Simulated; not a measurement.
**Single-point calculation, with input and output: MgH2**

The run: single-point calculation of MgH2 (Fd-3m, 24 atoms in the cell). Method and program: DFT, LDA, plane waves, PAW, no spin polarisation.

The structure was made by a generator, so it may or may not be a known phase. Figures and captions count atoms from 1; the log counts them from 0 in places.

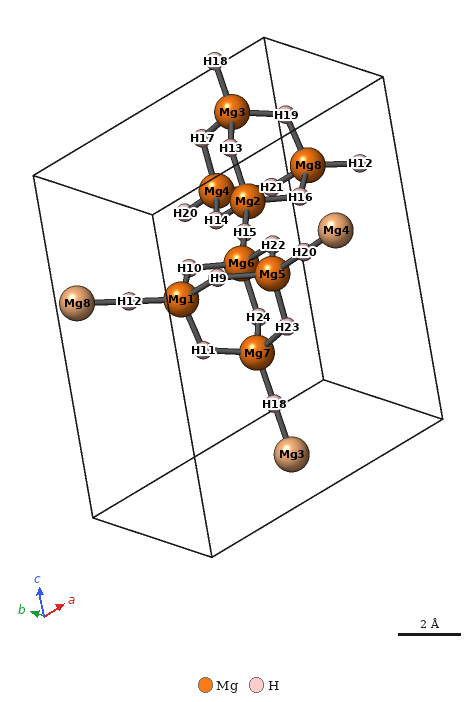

**Figure 1.** The structure (ball-and-stick view of the cell of the calculation, seen slightly off an axis; neighbours outside the cell are drawn fainter; atoms are numbered from 1 in the order of the input).

**Input file**
```yaml
crystal:
  lattice:
    - [0.0, 8.6500636343, 8.6500636343]
    - [8.6500636343, 0.0, 8.6500636343]
    - [8.6500636343, 8.6500636343, 0.0]
  atoms:
    - { symbol: Mg, position: [0.304605807, 0.5651313977, 0.5651313977] }
    - { symbol: Mg, position: [0.6848686023, 0.6848686023, 0.6848686023] }
    - { symbol: Mg, position: [0.6848686023, 0.6848686023, 0.945394193] }
    - { symbol: Mg, position: [0.6848686023, 0.945394193, 0.6848686023] }
    - { symbol: Mg, position: [0.5651313977, 0.304605807, 0.5651313977] }
    - { symbol: Mg, position: [0.5651313977, 0.5651313977, 0.5651313977] }
    - { symbol: Mg, position: [0.5651313977, 0.5651313977, 0.304605807] }
    - { symbol: Mg, position: [0.945394193, 0.6848686023, 0.6848686023] }
    - { symbol: H, position: [0.3803562003, 0.3803562003, 0.6196437997] }
    - { symbol: H, position: [0.3803562003, 0.6196437997, 0.6196437997] }
    - { symbol: H, position: [0.3803562003, 0.6196437997, 0.3803562003] }
    - { symbol: H, position: [0.125, 0.625, 0.625] }
    - { symbol: H, position: [0.6303562003, 0.6303562003, 0.8696437997] }
    - { symbol: H, position: [0.6303562003, 0.8696437997, 0.6303562003] }
    - { symbol: H, position: [0.625, 0.625, 0.625] }
    - { symbol: H, position: [0.8696437997, 0.6303562003, 0.6303562003] }
    - { symbol: H, position: [0.6303562003, 0.8696437997, 0.8696437997] }
    - { symbol: H, position: [0.625, 0.625, 0.125] }
    - { symbol: H, position: [0.8696437997, 0.6303562003, 0.8696437997] }
    - { symbol: H, position: [0.625, 0.125, 0.625] }
    - { symbol: H, position: [0.8696437997, 0.8696437997, 0.6303562003] }
    - { symbol: H, position: [0.6196437997, 0.3803562003, 0.6196437997] }
    - { symbol: H, position: [0.6196437997, 0.3803562003, 0.3803562003] }
    - { symbol: H, position: [0.6196437997, 0.6196437997, 0.3803562003] }
kpoints:
  mp_grid: { grid: [4, 4, 4] }
hamiltonian:
  xc: lda
scf:
  occupations: { method: gaussian, width: 0.02 }
output:
  forces: true
  eigenvalues: true
  stress: true
```

Machine: 1 thread of Arm Neoverse V1, 24 GiB of memory available, shared host.

Launched with:
```bash
dft run input.yaml --threads 1 --pin off --max-ram 2560MiB --backend cpu --events-out ev --progress --plain --runs-dir out
```

**Log**
```
Engine: dft, aarch64-unknown-linux-gnu
Pseudopotentials: kind: paw
Pseudopotential: Mg, paw, valence charge 10, recommended cutoff 420 eV (normal), Mg.paw
Pseudopotential: H, paw, valence charge 1, recommended cutoff 420 eV (normal), H.paw
Functional definition: SPW92
  exchange = slater_x
  correlation = pw_c
Crystal: 24 atoms, lattice volume = 1294.458 Å³
Basis set: ecut = 420 eV, 25269 PW (Γ)
Bands: 72, of which v1, the nominal top of the filled ones, is band 48 counted from 1 (47 counted from 0)
Symmetry: 48 space group operations
Space group: Fd-3m (ITA 227), of the structure as read, at distance tolerance 1.1e-4 Å
k-points: 8 of 64
Non-local potential: Mg, projectors of the file, l = 0: 3, l = 1: 2, l = 2: 1
Non-local potential: H, projectors of the file, l = 0: 2, l = 1: 1
PAW form: soft (Blöchl's): semilocal exchange-correlation on the pseudo side does not see the compensation charge
PAW frozen core: Mg, regenerated for the run's functional, and the local potential with it (the file was generated under x = pbe(κ = 0.804, μ = 0.2195149727645171), c = pbe(β = 0.06672455060314922))
PAW one-centre angular grid: Mg, 110 points (default); XC on 64 Gauss nodes
PAW one-centre angular grid: H, 110 points (default); XC on 64 Gauss nodes
Initial density: superposition of atomic densities (neutral atoms: chi_scale 0, normalization atom), corrected by the library's trained network
Initial wavefunctions: pseudopotential atomic-orbital guess
Functional: x = slater, c = lda
SCF iter   1: F=—  HF=-15461.981578 eV  |F-HF|=—  |Δ(HF+E_count)|=         —  Δρ=4.86e-3  dr2=2.26e-1  ethr=1.77e-3  ⟨swp⟩=8.5  Hψ=3015  notcnv=0  defer=36
preconditioner: auto → Resta (q_TF=auto, 1.768 Å⁻¹)  ε∞=1.6  [insulator: Δε(μ)=4.736 eV  Ē_g=7.539 eV  σ=0.020 eV  W_gap=1.00  n_scr=112 (ndim 8)  ℏωp=5.8 eV  f_vac=0.677  D(μ)=0.00/eV (n_scr^D=0)  ε∞_Penn≈1.6  vacuum switching on, ρ_ref=4.1e-3 e/Å³]
SCF iter   2: F=—  HF=-15461.910070 eV  |F-HF|=—  |Δ(HF+E_count)|=   7.15e-2  Δρ=1.72e-3  dr2=3.26e-2  ethr=2.35e-4  ⟨swp⟩=2.2  Hψ=818  notcnv=0  defer=144
SCF iter   3: F=—  HF=-15461.906243 eV  |F-HF|=—  |Δ(HF+E_count)|=   3.83e-3  Δρ=1.42e-4  dr2=6.09e-4  ethr=3.40e-5  ⟨swp⟩=2.8  Hψ=654  notcnv=0  defer=24
automatic band count: iteration 3 solves 57 bands in place of 72: the levels show a gap, and the empty bands left out lie too high to hold charge; the band table lists the bands solved (type scf.n_extra_bands for more)
SCF iter   4: F=—  HF=-15461.906582 eV  |F-HF|=—  |Δ(HF+E_count)|=   3.39e-4  Δρ=6.19e-5  dr2=8.71e-5  ethr=6.35e-7  ⟨swp⟩=2.0  Hψ=595  notcnv=0  defer=24
SCF iter   5: F=—  HF=-15461.906869 eV  |F-HF|=—  |Δ(HF+E_count)|=   2.86e-4  Δρ=1.36e-5  dr2=5.95e-6  ethr=9.07e-8  ⟨swp⟩=2.4  Hψ=703  notcnv=0  defer=24
SCF iter   6: F=—  HF=-15461.906867 eV  |F-HF|=—  |Δ(HF+E_count)|=   1.76e-6  Δρ=4.89e-6  dr2=1.63e-7  ethr=6.20e-9  ⟨swp⟩=2.8  Hψ=811  notcnv=0  defer=24
SCF iter   7: F=-15461.906867 eV  HF=-15461.906867 eV  |F-HF|=3.30e-9  |Δ(HF+E_count)|=   1.23e-7  Δρ=6.33e-7  dr2=1.17e-8  ethr=1.04e-10  ⟨swp⟩=12.6  Hψ=1879  notcnv=0
SCF 1 converged in 7 iterations: F = -15461.906867 eV  dr2 = 1.17e-8
  greatest PAW one-centre occupation: 1.000 electrons in one spin orbital (limit 2), on the Mg atom at site 5 (counted from 0), in its partial waves of l = 1
```

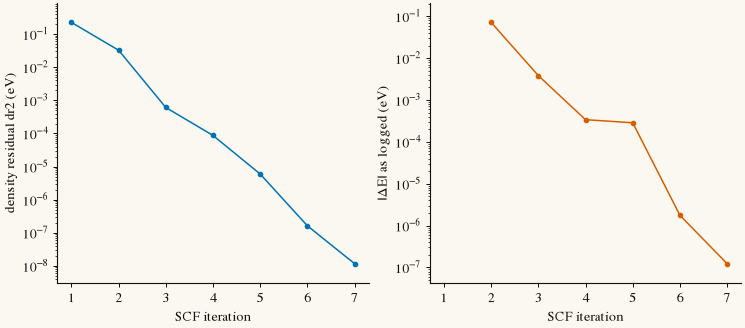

**Figure 2.** Convergence of the self-consistent field: density residual dr2 and size of the energy change against the SCF iteration. The residual falls at every step.

```
SCF converged after 7 iterations
Free energy (F): -15461.906867 eV
Harris-Foulkes:  -15461.906867 eV  (|F-HF|=3.30e-9)
Internal energy: -15461.906867 eV  (E = F + TS)
E sigma→0 (E₀):  -15461.906867 eV
Fermi energy:    -2.626911 eV
--- Per-component energies (eV) ---
  E_band       = -3604.938844
  E_kinetic    = 813.467037
  E_local      = -25135.215339  (includes V_loc(G=0)·N_el)
  E_nonlocal   = 791.838763
  E_hartree    = 10315.880108
  E_xc         = -362.966478
  E_vxc        = -472.665416  (∫ρ·V_xc dr)
  E_paw        = -2175.151038  (= ΣΔE_a)
  E_vpaw       = -234.098659  (= ΣTr[D̂ρ^β])
  E_aug_tail   = -0.018654  (compensation charges beyond the density's cutoff)
  E_ewald      = 289.054899
  E_core_change = 1.203835  (= ΣΔE_core)
  E_smearing   = -0.000000  (= −TS)
  E_closure    = -0.000000  (closes the sum)
  Σ components = -15461.906867   (vs F -15461.906867, Δ=0.00e0)
--- Forces (eV/Å), atoms counted from 1 ---
  atom   1  Mg    -0.07521781     0.07521781     0.07521781
  atom   2  Mg     0.07521781     0.07521781     0.07521781
  atom   3  Mg    -0.07521781    -0.07521781     0.07521781
  atom   4  Mg    -0.07521781     0.07521781    -0.07521781
  atom   5  Mg     0.07521781    -0.07521781     0.07521781
  atom   6  Mg    -0.07521781    -0.07521781    -0.07521781
  atom   7  Mg     0.07521781     0.07521781    -0.07521781
  atom   8  Mg     0.07521781    -0.07521781    -0.07521781
  atom   9  H      0.00000000     0.00000000     0.06912210
  atom  10  H     -0.06912210     0.00000000     0.00000000
  atom  11  H     -0.00000000     0.06912210    -0.00000000
  atom  12  H      0.00000000     0.00000000    -0.00000000
  atom  13  H      0.00000000    -0.00000000     0.06912210
  atom  14  H     -0.00000000     0.06912210     0.00000000
  atom  15  H      0.00000000     0.00000000     0.00000000
  atom  16  H      0.06912210    -0.00000000    -0.00000000
  atom  17  H     -0.06912210     0.00000000    -0.00000000
  atom  18  H     -0.00000000     0.00000000    -0.00000000
  atom  19  H     -0.00000000    -0.06912210     0.00000000
  atom  20  H      0.00000000    -0.00000000     0.00000000
  atom  21  H      0.00000000     0.00000000    -0.06912210
  atom  22  H     -0.00000000    -0.06912210    -0.00000000
  atom  23  H      0.06912210    -0.00000000     0.00000000
  atom  24  H      0.00000000     0.00000000    -0.06912210
  max |Σ_I F_I| component: 5.55e-17 eV/Å
--- Stress (GPa, compression-positive) ---
       -0.273069       0.000000       0.000000
        0.000000      -0.273069      -0.000000
        0.000000       0.000000      -0.273069
  P = ⅓ Tr σ = -0.2731 GPa (-2.731 kbar)
--- Band table (eV; the first three rows and the last of 8) ---
  k-point 0: bands = ["-77.5837", "-77.5836", "-77.5826", "-77.5826", "-77.5826", "-77.5825", "-77.5825", "-77.5825", "-45.0157", "-45.0143", "-45.0143", "-45.0143", "-45.0141", "-45.0141", "-45.0141", "-45.0139", "-45.0139", "-45.0137", "-45.0137", "-45.0120", "-45.0075", "-45.0075", "-45.0075", "-45.0074", "-45.0074", "-45.0074", "-45.0012", "-45.0012", "-45.0012", "-44.9979", "-44.9979", "-44.9979", "-8.8229", "-8.4611", "-7.3375", "-7.3375", "-7.3375", "-6.3527", "-6.3527", "-6.3527", "-6.0758", "-5.5707", "-5.5707", "-5.5707", "-5.1538", "-5.1538", "-5.0642", "-5.0642", "-0.1873", "-0.1873", "-0.1873", "-0.0911", "0.1008", "0.8901", "0.8901", "0.8901", "1.0418"]
  k-point 1: bands = ["-77.5837", "-77.5836", "-77.5826", "-77.5826", "-77.5826", "-77.5825", "-77.5825", "-77.5825", "-45.0155", "-45.0144", "-45.0143", "-45.0143", "-45.0140", "-45.0140", "-45.0140", "-45.0139", "-45.0139", "-45.0137", "-45.0137", "-45.0124", "-45.0075", "-45.0075", "-45.0075", "-45.0074", "-45.0074", "-45.0074", "-45.0012", "-45.0012", "-45.0008", "-44.9982", "-44.9979", "-44.9979", "-8.7948", "-8.5150", "-7.3388", "-7.3388", "-7.2459", "-6.5191", "-6.3467", "-6.3467", "-5.9438", "-5.6068", "-5.5776", "-5.5776", "-5.1444", "-5.1444", "-5.0737", "-5.0737", "-0.1759", "-0.1215", "-0.1215", "0.0448", "0.1219", "0.7768", "0.7768", "0.8931", "0.8946"]
  k-point 2: bands = ["-77.5837", "-77.5836", "-77.5826", "-77.5826", "-77.5826", "-77.5825", "-77.5825", "-77.5825", "-45.0151", "-45.0145", "-45.0143", "-45.0143", "-45.0140", "-45.0140", "-45.0138", "-45.0138", "-45.0138", "-45.0137", "-45.0137", "-45.0129", "-45.0075", "-45.0075", "-45.0075", "-45.0074", "-45.0074", "-45.0074", "-45.0012", "-45.0012", "-45.0003", "-44.9986", "-44.9979", "-44.9979", "-8.7534", "-8.5800", "-7.3399", "-7.3399", "-7.1267", "-6.6744", "-6.3407", "-6.3407", "-5.8299", "-5.6657", "-5.5846", "-5.5846", "-5.1318", "-5.1318", "-5.0865", "-5.0865", "-0.0592", "-0.0442", "-0.0385", "-0.0385", "0.3679", "0.6038", "0.6543", "0.6543", "0.8962"]
  k-point 7: bands = ["-77.5837", "-77.5837", "-77.5826", "-77.5826", "-77.5825", "-77.5825", "-77.5825", "-77.5825", "-45.0147", "-45.0147", "-45.0144", "-45.0144", "-45.0140", "-45.0140", "-45.0138", "-45.0138", "-45.0138", "-45.0138", "-45.0135", "-45.0135", "-45.0075", "-45.0075", "-45.0075", "-45.0075", "-45.0074", "-45.0074", "-45.0013", "-45.0013", "-44.9994", "-44.9994", "-44.9979", "-44.9979", "-8.6740", "-8.6740", "-7.3423", "-7.3423", "-6.9115", "-6.9115", "-6.3286", "-6.3286", "-5.7289", "-5.7289", "-5.5979", "-5.5979", "-5.1095", "-5.1095", "-5.1089", "-5.1089", "-0.0563", "-0.0563", "0.1634", "0.1634", "0.4175", "0.4175", "0.4544", "0.4544", "1.0894"]
```

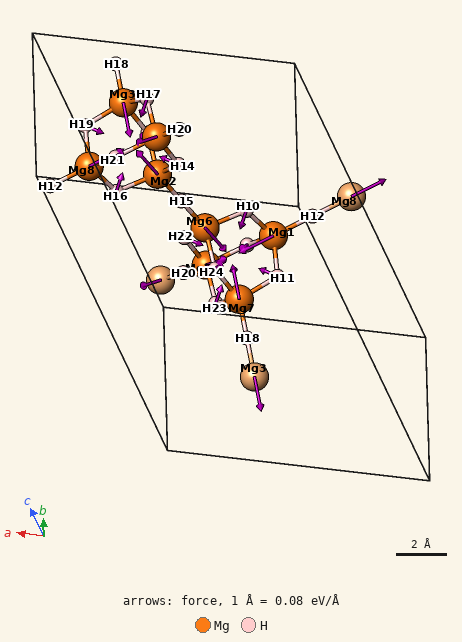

**Figure 3.** Forces on the atoms as pink arrows (ball-and-stick view of the cell of the calculation, seen at an oblique angle; neighbours outside the cell are drawn fainter; atoms are numbered from 1 in the order of the input). The largest act on all 8 Mg atoms (0.13 eV/Å); H9, H10, H11, H13, H14, H16 and 6 more (0.07 eV/Å). The geometry is not a stationary point of this energy.

**Results in brief**

| quantity | value |
| --- | --- |
| outcome | converged |
| space group (tolerance 0.01 Å) | Fd-3m (227) |
| electrons treated | 96 |
| free energy | −15461.9069 eV |
| Fermi energy | −2.627 eV |
| gap on the k-point mesh | 4.87 eV |
| pressure | −0.27 GPa |
| largest force (length of the vector) | 0.130 eV/Å |
| wall time | 41 s |
| peak memory | 1.2 GiB |

**Remarks**

Settings chosen away from the usual ones: hamiltonian.xc set to lda (from pbe); basis.ecutwfc removed.
